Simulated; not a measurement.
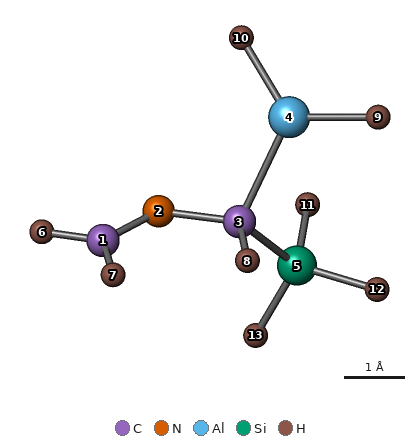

*The starting structure (ball-and-stick view, seen at a tilt; atoms are numbered from 1 in the order of the input). Sticks mark near contacts.*

Bond lengths as drawn: Al–C 1.98 Å, Al–H 1.58 to 1.59 Å, C–H 1.09 to 1.11 Å, C–N 1.26 to 1.43 Å, C–Si 1.89 Å and H–Si 1.49 Å.

Molecular dynamics of C$_{2}$H$_{8}$AlNSi (part 1 of 4)

System: C$_{2}$H$_{8}$AlNSi, SMILES C=N[CH]([AlH2])[SiH3].
Method: RKS BLYP-d4/6-31G*.

The geometry comes from this level: PBE0-D4/def2-TZVP. Figures and captions count atoms from 1; the log counts them from 0 in places.

### What the program printed
```
Functional definition: BLYP
  name "BLYP"
  cite "Becke, Phys. Rev. A 38, 3098 (1988) doi:10.1103/PhysRevA.38.3098"
  cite "Lee, Yang & Parr, Phys. Rev. B 37, 785 (1988) doi:10.1103/PhysRevB.37.785"
  parameter beta = 0.0042
  parameter a = 0.04918
  parameter b = 0.132
  parameter c = 0.2533
  parameter d = 0.349
  exchange = b88_x(beta = beta)
  correlation = lyp_c(a = a, b = b, c = c, d = d)
1276 factors; their error is unknown
mean field evaluation 1: about -18154.8420 eV, gradient 6.1e1 eV
mean field evaluation 2: about -18080.6100 eV, gradient 1.5e2 eV
mean field evaluation 4: about -18163.9955 eV, gradient 1.2e1 eV
mean field evaluation 8: about -18164.5239 eV, gradient 1.3e-1 eV
mean field evaluation 16: about -18164.4393 eV, gradient 3.4e-3 eV
mean field -18164.43934053 eV, -667.5308334653 hartree, gradient 1.0e-5 eV, S^2 0.000000; 0 other end points of the search recorded, 0 dependent functions left out
the calculation of the forces begins
reference -18164.43975848 eV, -667.5308488246 hartree; 27, 27 occupied and 72, 72 virtual orbitals, 1276 factors
md step     0: t =     0.00 fs  T =  1384.6 K  F+E_penalty+E_count = -18165.10226306 eV  E_kin = 2.326680 eV  (31 SCF iters)
these checks for a lower state are left out or cut short: starts, cluster_reference, orbital_swaps, neighbouring_geometries, increment
1276 factors; their error is unknown
mean field -18164.38555651 eV, -667.5288569389 hartree, gradient 1.0e-5 eV, S^2 0.000000; 0 other end points of the search recorded, 0 dependent functions left out
the calculation of the forces begins
reference -18164.38597295 eV, -667.5288722430 hartree; 27, 27 occupied and 72, 72 virtual orbitals, 1276 factors
md step     1: t =     0.50 fs  T =  1387.0 K  F+E_penalty+E_count = -18165.04935271 eV  E_kin = 2.330718 eV  (32 SCF iters, 3 dispersion substeps)
[... from here on the SCF iterations and repeated set-up lines of each step are left out, up to the last step ...]
md step     2: t =     1.00 fs  T =  1290.7 K  F+E_penalty+E_count = -18164.93230308 eV  E_kin = 2.168862 eV  (32 SCF iters, 3 dispersion substeps)
md step     3: t =     1.50 fs  T =  1260.4 K  F+E_penalty+E_count = -18164.78086140 eV  E_kin = 2.117902 eV  (32 SCF iters, 3 dispersion substeps)
md step     4: t =     2.00 fs  T =  1138.5 K  F+E_penalty+E_count = -18164.62787565 eV  E_kin = 1.913162 eV  (32 SCF iters, 3 dispersion substeps)
md step     5: t =     2.50 fs  T =  1122.3 K  F+E_penalty+E_count = -18164.50317647 eV  E_kin = 1.885894 eV  (32 SCF iters, 3 dispersion substeps)
md step     6: t =     3.00 fs  T =  1097.1 K  F+E_penalty+E_count = -18164.41609005 eV  E_kin = 1.843534 eV  (33 SCF iters, 3 dispersion substeps)
md step     7: t =     3.50 fs  T =  1061.1 K  F+E_penalty+E_count = -18164.35677609 eV  E_kin = 1.783084 eV  (33 SCF iters, 3 dispersion substeps)
md step     8: t =     4.00 fs  T =  1042.5 K  F+E_penalty+E_count = -18164.30293410 eV  E_kin = 1.751806 eV  (33 SCF iters, 3 dispersion substeps)
md step     9: t =     4.50 fs  T =  1023.5 K  F+E_penalty+E_count = -18164.23663479 eV  E_kin = 1.719819 eV  (33 SCF iters, 3 dispersion substeps)
md step    10: t =     5.00 fs  T =   985.3 K  F+E_penalty+E_count = -18164.15121928 eV  E_kin = 1.655724 eV  (33 SCF iters, 3 dispersion substeps)
md step    11: t =     5.50 fs  T =   904.0 K  F+E_penalty+E_count = -18164.05056929 eV  E_kin = 1.519145 eV  (33 SCF iters, 3 dispersion substeps)
md step    12: t =     6.00 fs  T =   858.4 K  F+E_penalty+E_count = -18163.94132192 eV  E_kin = 1.442357 eV  (33 SCF iters, 3 dispersion substeps)
md step    13: t =     6.50 fs  T =   878.7 K  F+E_penalty+E_count = -18163.83568156 eV  E_kin = 1.476542 eV  (33 SCF iters, 3 dispersion substeps)
md step    14: t =     7.00 fs  T =   775.6 K  F+E_penalty+E_count = -18163.74859187 eV  E_kin = 1.303354 eV  (33 SCF iters, 3 dispersion substeps)
md step    15: t =     7.50 fs  T =   755.8 K  F+E_penalty+E_count = -18163.68586476 eV  E_kin = 1.270114 eV  (33 SCF iters, 3 dispersion substeps)
md step    16: t =     8.00 fs  T =   733.3 K  F+E_penalty+E_count = -18163.64666235 eV  E_kin = 1.232247 eV  (33 SCF iters, 3 dispersion substeps)
md step    17: t =     8.50 fs  T =   719.4 K  F+E_penalty+E_count = -18163.62547669 eV  E_kin = 1.208945 eV  (33 SCF iters, 3 dispersion substeps)
md step    18: t =     9.00 fs  T =   784.5 K  F+E_penalty+E_count = -18163.61236226 eV  E_kin = 1.318334 eV  (53 SCF iters, 3 dispersion substeps)
md step    19: t =     9.50 fs  T =   793.3 K  F+E_penalty+E_count = -18163.59750339 eV  E_kin = 1.332979 eV  (33 SCF iters, 3 dispersion substeps)
md step    20: t =    10.00 fs  T =   752.7 K  F+E_penalty+E_count = -18163.57064344 eV  E_kin = 1.264763 eV  (33 SCF iters, 3 dispersion substeps)
md step    21: t =    10.50 fs  T =   755.4 K  F+E_penalty+E_count = -18163.53096802 eV  E_kin = 1.269387 eV  (33 SCF iters, 3 dispersion substeps)
md step    22: t =    11.00 fs  T =   800.7 K  F+E_penalty+E_count = -18163.48406386 eV  E_kin = 1.345403 eV  (33 SCF iters, 3 dispersion substeps)
md step    23: t =    11.50 fs  T =   844.1 K  F+E_penalty+E_count = -18163.44286334 eV  E_kin = 1.418480 eV  (33 SCF iters, 3 dispersion substeps)
md step    24: t =    12.00 fs  T =   852.5 K  F+E_penalty+E_count = -18163.42081758 eV  E_kin = 1.432448 eV  (33 SCF iters, 3 dispersion substeps)
md step    25: t =    12.50 fs  T =   892.7 K  F+E_penalty+E_count = -18163.42754615 eV  E_kin = 1.500147 eV  (33 SCF iters, 3 dispersion substeps)
md step    26: t =    13.00 fs  T =   926.0 K  F+E_penalty+E_count = -18163.45865326 eV  E_kin = 1.556018 eV  (33 SCF iters, 3 dispersion substeps)
md step    27: t =    13.50 fs  T =   989.2 K  F+E_penalty+E_count = -18163.48067351 eV  E_kin = 1.662154 eV  (33 SCF iters, 3 dispersion substeps)
md step    28: t =    14.00 fs  T =  1014.2 K  F+E_penalty+E_count = -18163.46494171 eV  E_kin = 1.704161 eV  (33 SCF iters, 3 dispersion substeps)
md step    29: t =    14.50 fs  T =   943.0 K  F+E_penalty+E_count = -18163.40710637 eV  E_kin = 1.584628 eV  (33 SCF iters, 3 dispersion substeps)
md step    30: t =    15.00 fs  T =   875.8 K  F+E_penalty+E_count = -18163.32807985 eV  E_kin = 1.471748 eV  (33 SCF iters, 3 dispersion substeps)
md step    31: t =    15.50 fs  T =   820.9 K  F+E_penalty+E_count = -18163.25744997 eV  E_kin = 1.379372 eV  (33 SCF iters, 3 dispersion substeps)
md step    32: t =    16.00 fs  T =   813.1 K  F+E_penalty+E_count = -18163.21272147 eV  E_kin = 1.366264 eV  (33 SCF iters, 3 dispersion substeps)
md step    33: t =    16.50 fs  T =   815.2 K  F+E_penalty+E_count = -18163.20060199 eV  E_kin = 1.369900 eV  (33 SCF iters, 3 dispersion substeps)
md step    34: t =    17.00 fs  T =   859.9 K  F+E_penalty+E_count = -18163.22477931 eV  E_kin = 1.444911 eV  (33 SCF iters, 3 dispersion substeps)
md step    35: t =    17.50 fs  T =   933.5 K  F+E_penalty+E_count = -18163.27873960 eV  E_kin = 1.568581 eV  (33 SCF iters, 3 dispersion substeps)
md step    36: t =    18.00 fs  T =   985.1 K  F+E_penalty+E_count = -18163.35841844 eV  E_kin = 1.655328 eV  (33 SCF iters, 3 dispersion substeps)
md step    37: t =    18.50 fs  T =  1018.4 K  F+E_penalty+E_count = -18163.45381395 eV  E_kin = 1.711235 eV  (33 SCF iters, 3 dispersion substeps)
md step    38: t =    19.00 fs  T =  1060.6 K  F+E_penalty+E_count = -18163.54714498 eV  E_kin = 1.782143 eV  (33 SCF iters, 3 dispersion substeps)
md step    39: t =    19.50 fs  T =  1082.8 K  F+E_penalty+E_count = -18163.62233760 eV  E_kin = 1.819598 eV  (33 SCF iters, 3 dispersion substeps)
md step    40: t =    20.00 fs  T =  1168.1 K  F+E_penalty+E_count = -18163.67789376 eV  E_kin = 1.962807 eV  (33 SCF iters, 3 dispersion substeps)
md step    41: t =    20.50 fs  T =  1193.1 K  F+E_penalty+E_count = -18163.70621097 eV  E_kin = 2.004854 eV  (33 SCF iters, 3 dispersion substeps)
md step    42: t =    21.00 fs  T =  1149.2 K  F+E_penalty+E_count = -18163.69643120 eV  E_kin = 1.931067 eV  (33 SCF iters, 3 dispersion substeps)
md step    43: t =    21.50 fs  T =  1188.4 K  F+E_penalty+E_count = -18163.65185076 eV  E_kin = 1.997007 eV  (33 SCF iters, 3 dispersion substeps)
md step    44: t =    22.00 fs  T =  1173.2 K  F+E_penalty+E_count = -18163.58041400 eV  E_kin = 1.971491 eV  (33 SCF iters, 3 dispersion substeps)
md step    45: t =    22.50 fs  T =  1193.1 K  F+E_penalty+E_count = -18163.50954603 eV  E_kin = 2.004849 eV  (33 SCF iters, 3 dispersion substeps)
md step    46: t =    23.00 fs  T =  1209.0 K  F+E_penalty+E_count = -18163.46859008 eV  E_kin = 2.031586 eV  (32 SCF iters, 3 dispersion substeps)
md step    47: t =    23.50 fs  T =  1231.9 K  F+E_penalty+E_count = -18163.47568519 eV  E_kin = 2.070004 eV  (32 SCF iters, 3 dispersion substeps)
md step    48: t =    24.00 fs  T =  1225.3 K  F+E_penalty+E_count = -18163.52910194 eV  E_kin = 2.058963 eV  (33 SCF iters, 3 dispersion substeps)
md step    49: t =    24.50 fs  T =  1309.7 K  F+E_penalty+E_count = -18163.58547009 eV  E_kin = 2.200715 eV  (32 SCF iters, 3 dispersion substeps)
these checks for a lower state are left out or cut short: starts, cluster_reference, orbital_swaps, neighbouring_geometries, increment
1276 factors; their error is unknown
mean field -18162.93998072 eV, -667.4757330085 hartree, gradient 1.7e-5 eV, S^2 0.000000; 0 other end points of the search recorded, 0 dependent functions left out
the calculation of the forces begins
reference -18162.94039289 eV, -667.4757481554 hartree; 27, 27 occupied and 72, 72 virtual orbitals, 1276 factors
1276 factors; their error is unknown
mean field evaluation 416: about -18163.0327 eV, gradient 4.5e-2 eV
mean field -18162.93998072 eV, -667.4757330084 hartree, gradient 1.7e-5 eV, S^2 0.000000; 1 other end points of the search recorded, 0 dependent functions left out
the calculation of the forces begins
reference -18162.94039289 eV, -667.4757481554 hartree; 27, 27 occupied and 72, 72 virtual orbitals, 1276 factors
md step    50: t =    25.00 fs  T =  1315.6 K  F+E_penalty+E_count = -18163.60479993 eV  E_kin = 2.210700 eV  (53 SCF iters, 3 dispersion substeps)
```

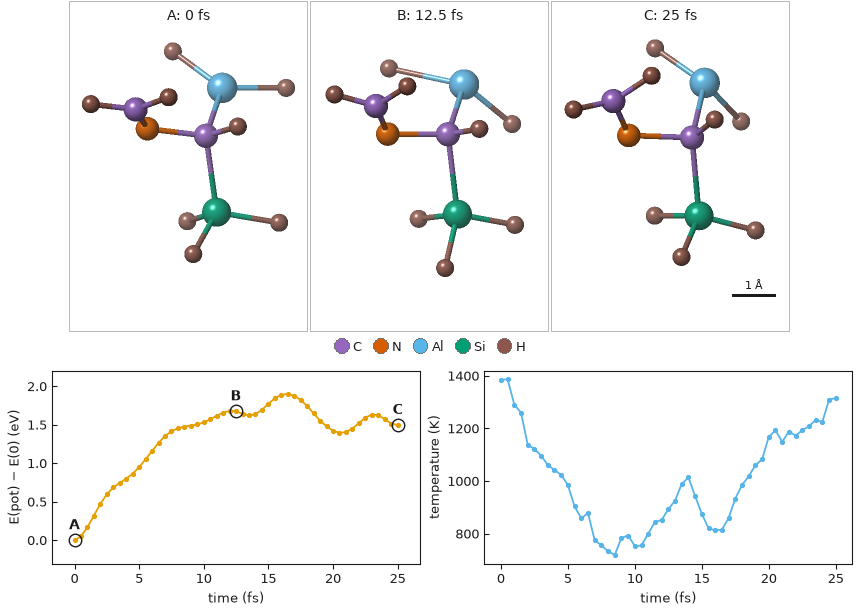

*Frames of the molecular dynamics (ball-and-stick, seen at a tilt) above the curves, on which the letters mark them.*

The trajectory kept here has 51 frames over 25 fs. The temperature starts at 1385 K, ranges from 719 to 1387 K and averages 1053 K over the second half. The potential energy ends 1.497 eV above its first value. After an unweighted best fit of the last frame on the first, the root-mean-square displacement is 0.38 Å, and H9 has moved furthest (0.85 Å).

```
Total energy: -18163.60521210 eV, -667.5001798108 hartree
Atom 0 at    -1.956009     0.660296     1.266440 Å, force     2.067943    -0.766946    -2.924019 eV/Å
Atom 1 at    -0.680423     0.565876     1.008089 Å, force     0.202350    -0.003617     0.093165 eV/Å
Atom 2 at    -0.243544     0.006936    -0.342554 Å, force    -0.306897    -0.891044     1.909256 eV/Å
Atom 3 at     0.235964    -2.085543    -0.108058 Å, force     2.487419     1.160206    -0.091006 eV/Å
Atom 4 at     1.476697     0.891319    -0.600358 Å, force    -1.480390     0.602529     1.972552 eV/Å
Atom 5 at    -2.272004     1.338957     2.033532 Å, force    -0.633920    -0.010225     0.783170 eV/Å
Atom 6 at    -2.549312     0.237034     0.406247 Å, force    -1.017240     0.458976     1.089055 eV/Å
Atom 7 at    -1.128036     0.110300    -0.974775 Å, force     0.157452     0.215325    -1.007844 eV/Å
Atom 8 at     1.932128    -2.490027    -0.765246 Å, force    -1.624799     0.250779     0.074560 eV/Å
Atom 9 at     0.178859    -2.873108     1.265432 Å, force    -0.690525    -0.228065     0.136815 eV/Å
Atom 10 at     2.269286     0.411489     0.633128 Å, force    -0.182956     0.333752    -0.761625 eV/Å
Atom 11 at     2.084463     0.592421    -1.843167 Å, force     0.781238    -0.495451    -1.363939 eV/Å
Atom 12 at     1.225357     2.409172    -0.562392 Å, force     0.240325    -0.626219     0.089859 eV/Å
Dipole moment:    -0.585075    -0.023352    -0.281661 e Å
```

### Trajectory as extended XYZ (Å, eV, eV/Å), 51 frames, from step=0 to step=50
```
13
Properties=species:S:1:pos:R:3:forces:R:3 step=0 time_fs=0.0 energy=-18165.10226 temperature=1384.6
C    -1.9916    0.6762    0.9821   -1.0199   0.2940   0.0846
N    -0.7752    0.3417    0.9664    1.1200  -0.1877   0.5805
C    -0.1607   -0.0857   -0.2523    0.1345  -0.2494  -0.2792
Al    0.4955   -1.9399   -0.0667    0.0172  -0.1287   0.0157
Si    1.3805    0.9593   -0.5476    0.2118   0.1279  -0.0312
H    -2.4429    0.9945    1.9196   -0.2040   0.1123   0.2682
H    -2.6283    0.6621    0.0865   -0.2857   0.0163  -0.2836
H    -0.8105   -0.0062   -1.1458   -0.2291   0.0250  -0.3186
H     1.1521   -2.6090   -1.3478    0.0639  -0.0733  -0.1206
H     0.3680   -2.7060    1.3104    0.0002  -0.0851   0.1307
H     2.4454    0.5797    0.4258    0.1287  -0.0125   0.1046
H     1.8914    0.6884   -1.9185    0.0731  -0.0157  -0.1635
H     1.0969    2.4103   -0.3977   -0.0106   0.1768   0.0124
13
Properties=species:S:1:pos:R:3:forces:R:3 step=1 time_fs=0.5 energy=-18165.04935 temperature=1387.0
C    -1.9915    0.6789    0.9836   -0.3303  -0.0854  -0.6180
N    -0.7710    0.3491    0.9653    0.9920  -0.2318   0.5417
C    -0.1669   -0.0874   -0.2509    0.3768  -0.1473  -0.3436
Al    0.4903   -1.9441   -0.0653    0.2206   0.1062  -0.6378
Si    1.3826    0.9575   -0.5478    0.0925   0.0703  -0.3061
H    -2.4050    0.9665    1.9138   -0.7994   0.4990   1.1712
H    -2.6291    0.6554    0.0929   -0.3640   0.0349  -0.3245
H    -0.8088    0.0112   -1.1430   -0.3262  -0.0043  -0.4109
H     1.1879   -2.5920   -1.3681   -0.0970   0.0133   0.1629
H     0.3704   -2.6619    1.3014   -0.0341  -0.3555   0.5136
H     2.4321    0.5842    0.4218    0.3175  -0.0858   0.2887
H     1.9079    0.6756   -1.9193    0.0120   0.0069  -0.0527
H     1.1206    2.4133   -0.4113   -0.0603   0.1796   0.0156
13
Properties=species:S:1:pos:R:3:forces:R:3 step=2 time_fs=1.0 energy=-18164.93230 temperature=1290.7
C    -1.9920    0.6816    0.9856    0.3822  -0.4212  -1.2981
N    -0.7667    0.3560    0.9641    0.8080  -0.2631   0.5029
C    -0.1734   -0.0892   -0.2502    0.5934  -0.0467  -0.4217
Al    0.4852   -1.9486   -0.0633    0.4244   0.3572  -1.3217
Si    1.3850    0.9557   -0.5480   -0.0246   0.0497  -0.5724
H    -2.3704    0.9394    1.9120   -1.3318   0.8278   2.0649
H    -2.6292    0.6502    0.1002   -0.4651   0.0501  -0.3848
H    -0.8086    0.0276   -1.1411   -0.3986  -0.0318  -0.4785
H     1.2247   -2.5743   -1.3890   -0.2619   0.0826   0.4368
H     0.3709   -2.6192    1.2936   -0.0664  -0.6230   0.9354
H     2.4203    0.5883    0.4194    0.4885  -0.1525   0.4608
H     1.9245    0.6634   -1.9204   -0.0481   0.0299   0.0587
H     1.1433    2.4182   -0.4255   -0.0999   0.1408   0.0177
13
Properties=species:S:1:pos:R:3:forces:R:3 step=3 time_fs=1.5 energy=-18164.78086 temperature=1260.4
C    -1.9930    0.6838    0.9877    1.0166  -0.6555  -1.8006
N    -0.7620    0.3625    0.9632    0.5544  -0.2792   0.4652
C    -0.1799   -0.0909   -0.2496    0.7729   0.0457  -0.5631
Al    0.4800   -1.9535   -0.0615    0.6135   0.6116  -1.9650
Si    1.3875    0.9540   -0.5482   -0.1377   0.0544  -0.8495
H    -2.3403    0.9145    1.9154   -1.7281   1.0480   2.7587
H    -2.6289    0.6470    0.1062   -0.5604   0.0592  -0.4278
H    -0.8095    0.0423   -1.1417   -0.4272  -0.0598  -0.4784
H     1.2604   -2.5551   -1.4092   -0.4170   0.1237   0.6754
H     0.3717   -2.5772    1.2892   -0.0934  -0.8633   1.3530
H     2.4091    0.5919    0.4177    0.6534  -0.2148   0.6331
H     1.9429    0.6511   -1.9218   -0.1157   0.0572   0.1805
H     1.1644    2.4242   -0.4399   -0.1314   0.0728   0.0186
```

The run behind this (13 atoms in its input) took 55 s (wall time) on 4 threads of Arm Neoverse V2. Launch command: `dft run in.yaml --threads 4 --pin off --events-out ev --progress --plain --max-ram 10444MiB`. The host was shared with other jobs. The program was a development build.
